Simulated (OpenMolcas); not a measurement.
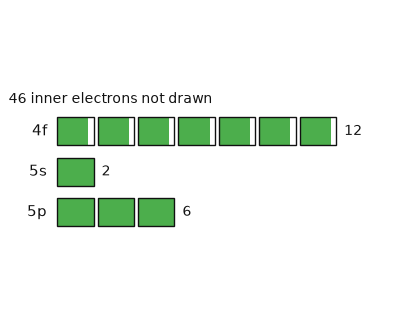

*The outer shells of the leading configuration of the lowest level: a box for each of the 2l + 1 orbitals, shaded by the share of the shell that is filled, with the electron count at the right.*

# Multiconfigurational calculation: Tm³⁺ (part 1 of 2)

Tm³⁺, among 8 point charges of −1 e at 2.59 Å, cube (Oh), whose field is part of the energies. Computed at this level: state-averaged CASSCF, active space 12 electrons in the shell 4f, basis ANO-RCC-VDZP, DKH2 scalar Hamiltonian, spin-orbit coupling by RASSI with atomic mean-field integrals (OpenMolcas).

### Input
```
&GATEWAY
Coord
1

Tm 0.0 0.0 0.0
Basis=ANO-RCC-VDZP
Group=XYZ
NoMove
AngMom=0.0 0.0 0.0
AMFI
XField
4 Angstrom 0
1.495337 1.495337 1.495337 -1.000000
1.495337 1.495337 -1.495337 -1.000000
1.495337 -1.495337 1.495337 -1.000000
1.495337 -1.495337 -1.495337 -1.000000
&SEWARD
&RASSCF
FileOrb=start.orb
Symmetry=1
Spin=3
nActEl=12 0 0
Inactive=15 12
Ras2=0 7
CIRoot=21 21 1
SDav=21
CIMx=300
Iter=120 100
PrWF=0.3
OrbListing=Nothing
MaxOrb=0
>>> COPY $Project.JobIph JOB001
&RASSCF
FileOrb=start.orb
Symmetry=1
Spin=1
nActEl=12 0 0
Inactive=15 12
Ras2=0 7
CIRoot=28 28 1
SDav=28
CIMx=300
Iter=120 100
PrWF=0.3
OrbListing=Nothing
MaxOrb=0
CIOnly
>>> COPY $Project.JobIph JOB002
&RASSI
NrOfJobIphs=2 21 27
1 2 3 4 5 6 7 8 9 10 11 12 13 14 15 16 17 18 19 20 21
1 2 3 4 5 6 7 8 9 10 11 12 13 14 15 16 17 18 19 20 21 22 23 24 25 26 27
IphNames
JOB001
JOB002
EJob
SpinOrbit
DIPRint=1.0
SOCoupling=1000.0
Subsets=2
Property=9
'ANGMOM' 1 'ANGMOM' 2 'ANGMOM' 3 'MLTPL  1' 1 'MLTPL  1' 2 'MLTPL  1' 3
'AMFI' 1 'AMFI' 2 'AMFI' 3
SOProperty=3
'ANGMOM' 1 'ANGMOM' 2 'ANGMOM' 3
```

The file start.orb holds starting orbitals from an earlier step. A driver script formed the levels outside the program, from RASSI's spin-orbit matrix and the active-space energies, averaged over the components of each term or state.

Launched with:
```bash
OMP_NUM_THREADS=1 MOLCAS_MEM=2252 MOLCAS_PROJECT=a pymolcas a.inp > a.log  # once for each step of the input, in one work folder
```

### The program's output (extracts)
```
--- SEWARD ---
Basis set label: TM.ANO-RCC...7S6P4D2F1G.

      Electronic valence basis set:
      ------------------
      Associated Effective Charge  69.000000 au
      Associated Actual Charge     69.000000 au
      Nuclear Model: Point charge

      Shell  nPrim  nBasis  Cartesian Spherical Contaminant
         s      25       7        X
         p      22       6        X
         d      15       4                 X
         f      11       2                 X
         g       4       1                 X
                  Relativistic Douglas-Kroll-Hess integrals:
                    - DKH order of Hamiltonian: 2
                    - DKH order of Properties : 0
                  Atomic mean-field integrals
--- RASSCF ---
Wave function specifications:
      -----------------------------

      Number of closed shell electrons          54
      Number of electrons in active shells      12
      Max number of holes in RAS1 space          0
      Max nr of electrons in RAS3 space          0
      Number of inactive orbitals               27
      Number of active orbitals                  7
      Number of secondary orbitals              34
      Spin quantum number                      1.0
      State symmetry                             1
Orbital specifications:
      -----------------------

      Symmetry species                           1   2
                                                ag  au
      Frozen orbitals                            0   0
      Inactive orbitals                         15  12
      Active orbitals                            0   7
      RAS1 orbitals                              0   0
      RAS2 orbitals                              0   7
      RAS3 orbitals                              0   0
      Secondary orbitals                        21  13
      Deleted orbitals                           0   0
      Number of basis functions                 36  32
      Number of CSFs                            21
      Number of root(s) required                21
      Iter CI   SX   CI       RASSCF       Energy    max ROT     max BLB   max BLB  Level Ln srch  Step   QN
          iter iter root      energy       change     param      element    value   shift minimum  type update
 Nr of preliminary CI iterations:   1
      Total energies have been shifted. Add               -13000.00 au
        1   1    7    0  -558.07377872    0.00E+00   6.48E-02   14  27 2  4.31E-01*  0.02   0.00    SX    NO
        2   1    8    0  -558.09992172   -2.61E-02*  7.31E-02   16  29 2 -4.37E-01*  0.00   0.00    SX    NO
        3   1    7    0  -558.06540764    3.45E-02*  7.54E-02   14  27 2  5.06E-01*  0.02   0.00    SX    NO
        4   1    8    0  -558.06898967   -3.58E-03*  7.89E-02   16  29 2 -4.77E-01*  0.00   0.00    SX    NO
        5   1    7    0  -558.03498642    3.40E-02*  2.45E-02   16  29 2  5.50E-01*  0.04   0.48    LS   YES
        6   1    7    0  -558.20818210   -1.73E-01*  2.97E-02   14  27 2  2.17E-01*  0.00   1.66    SX   YES
        7   1    8    0  -558.21998259   -1.18E-02*  2.50E-02   16  29 2 -1.69E-01*  0.00   0.55    SX   YES
        8   1    7    0  -558.22384256   -3.86E-03*  2.26E-02   16  29 2  1.55E-01*  0.00   0.53    SX   YES
        9   1    8    0  -558.22685167   -3.01E-03*  2.11E-02   16  29 2 -1.38E-01*  0.00   0.52    SX   YES
       10   1    7    0  -558.22798301   -1.13E-03*  2.01E-02   16  29 2  1.34E-01*  0.00   0.51    SX   YES
       11   1    8    0  -558.22933567   -1.35E-03*  1.93E-02   16  29 2 -1.25E-01*  0.00   0.51    SX   YES
       12   1    7    0  -558.22972989   -3.94E-04*  1.88E-02   16  29 2  1.25E-01*  0.00   0.51    SX   YES
       13   1    8    0  -558.23050437   -7.74E-04*  1.84E-02   16  29 2 -1.19E-01*  0.00   0.51    SX   YES
       14   1    7    0  -558.23060737   -1.03E-04*  1.81E-02   16  29 2  1.20E-01*  0.00   0.50    SX   YES
       15   1    8    0  -558.23112283   -5.15E-04*  1.79E-02   16  29 2 -1.15E-01*  0.00   0.51    SX   YES
       16   1    7    0  -558.23108758    3.52E-05*  1.28E-02   16  29 2  1.17E-01*  0.00   0.50    SX   YES
       17   1    7    0  -558.23885817   -7.77E-03*  3.86E-03   16  29 2 -4.99E-02*  0.00   0.70    QN   YES
       18   1    5    0  -558.24063930   -1.78E-03*  3.00E-05   12  25 2  1.71E-04*  0.00   1.00    QN   YES
       19   1    4    0  -558.24063934   -3.65E-08*  4.39E-06   12  25 2  2.29E-05   0.00   1.15    QN   YES
       20   1    3    0  -558.24063934   -7.13E-10   1.08E-07    9  25 2 -5.61E-07   0.00   1.00    QN   YES
      Convergence after 20 iterations
       21   1    3    0  -558.24063934   -1.27E-11   1.08E-07   16  25 2 -1.01E-07   0.00   1.00    QN   YES
      Natural orbitals and occupation numbers for root  1
      sym 2:   2.000000   1.324385   1.324385   1.837807   1.837807   1.837807   1.837807
      Natural orbitals and occupation numbers for root  2
      sym 2:   1.837807   1.324385   1.837808   1.324385   1.837807   2.000000   1.837808
      Natural orbitals and occupation numbers for root  3
      sym 2:   2.000000   1.324385   1.837808   1.324385   1.837808   1.837807   1.837807
::    RASSCF root number  1 Total energy: -13558.27706580
::    RASSCF root number  2 Total energy: -13558.27706580
::    RASSCF root number  3 Total energy: -13558.27706580
::    RASSCF root number  4 Total energy: -13558.27704715
::    RASSCF root number  5 Total energy: -13558.27704715
::    RASSCF root number  6 Total energy: -13558.27704715
::    RASSCF root number  7 Total energy: -13558.27658544
::    RASSCF root number  8 Total energy: -13558.27658544
::    RASSCF root number  9 Total energy: -13558.27655522
::    RASSCF root number 10 Total energy: -13558.27655522
::    RASSCF root number 11 Total energy: -13558.27655522
::    RASSCF root number 12 Total energy: -13558.24069938
::    RASSCF root number 13 Total energy: -13558.24069938
::    RASSCF root number 14 Total energy: -13558.24069938
::    RASSCF root number 15 Total energy: -13558.24063609
::    RASSCF root number 16 Total energy: -13558.24063609
::    RASSCF root number 17 Total energy: -13558.24063609
::    RASSCF root number 18 Total energy: -13558.24044715
::    RASSCF root number 19 Total energy: -13558.10793239
::    RASSCF root number 20 Total energy: -13558.10793239
::    RASSCF root number 21 Total energy: -13558.10793239
--- RASSCF ---
Wave function specifications:
      -----------------------------

      Number of closed shell electrons          54
      Number of electrons in active shells      12
      Max number of holes in RAS1 space          0
      Max nr of electrons in RAS3 space          0
      Number of inactive orbitals               27
      Number of active orbitals                  7
      Number of secondary orbitals              34
      Spin quantum number                      0.0
      State symmetry                             1
Orbital specifications:
      -----------------------

      Symmetry species                           1   2
                                                ag  au
      Frozen orbitals                            0   0
      Inactive orbitals                         15  12
      Active orbitals                            0   7
      RAS1 orbitals                              0   0
      RAS2 orbitals                              0   7
      RAS3 orbitals                              0   0
      Secondary orbitals                        21  13
      Deleted orbitals                           0   0
      Number of basis functions                 36  32
      Number of CSFs                            28
      Number of root(s) required                28
      Iter CI   SX   CI       RASSCF       Energy    max ROT     max BLB   max BLB  Level Ln srch  Step   QN
          iter iter root      energy       change     param      element    value   shift minimum  type update
 Nr of preliminary CI iterations:   1
        1   1    0    0-13558.15564203    0.00E+00   0.00E+00   19  32 2 -7.15E-03*  0.00   0.00    SX    NO
      Natural orbitals and occupation numbers for root  1
      sym 2:   1.970613   0.897714   1.730149   1.730149   1.730149   1.970613   1.970613
      Natural orbitals and occupation numbers for root  2
      sym 2:   1.776196   1.489308   1.734497   2.000000   1.734497   1.489308   1.776196
      Natural orbitals and occupation numbers for root  3
      sym 2:   1.472866   1.472866   1.738410   1.738410   2.000000   1.788724   1.788724
::    RASSCF root number  1 Total energy: -13558.23636235
::    RASSCF root number  2 Total energy: -13558.23596342
::    RASSCF root number  3 Total energy: -13558.23596342
::    RASSCF root number  4 Total energy: -13558.23596342
::    RASSCF root number  5 Total energy: -13558.23567853
::    RASSCF root number  6 Total energy: -13558.23567853
::    RASSCF root number  7 Total energy: -13558.23529722
::    RASSCF root number  8 Total energy: -13558.23529722
::    RASSCF root number  9 Total energy: -13558.23529722
::    RASSCF root number 10 Total energy: -13558.14951564
::    RASSCF root number 11 Total energy: -13558.14951564
::    RASSCF root number 12 Total energy: -13558.14951564
::    RASSCF root number 13 Total energy: -13558.14902139
::    RASSCF root number 14 Total energy: -13558.14902139
::    RASSCF root number 15 Total energy: -13558.12260269
::    RASSCF root number 16 Total energy: -13558.12252084
::    RASSCF root number 17 Total energy: -13558.12252084
::    RASSCF root number 18 Total energy: -13558.12252084
::    RASSCF root number 19 Total energy: -13558.12243244
::    RASSCF root number 20 Total energy: -13558.12243244
::    RASSCF root number 21 Total energy: -13558.12243244
::    RASSCF root number 22 Total energy: -13558.12203153
::    RASSCF root number 23 Total energy: -13558.12195908
::    RASSCF root number 24 Total energy: -13558.12195908
::    RASSCF root number 25 Total energy: -13558.12195908
::    RASSCF root number 26 Total energy: -13558.12193264
::    RASSCF root number 27 Total energy: -13558.12193264
::    RASSCF root number 28 Total energy: -13557.90064926
```

(Continued in part 2.) Outcome of the run: converged.

The OpenMolcas run behind this took 11 s on one thread of Arm Neoverse V1. The host was shared with other jobs, which can slow a run.
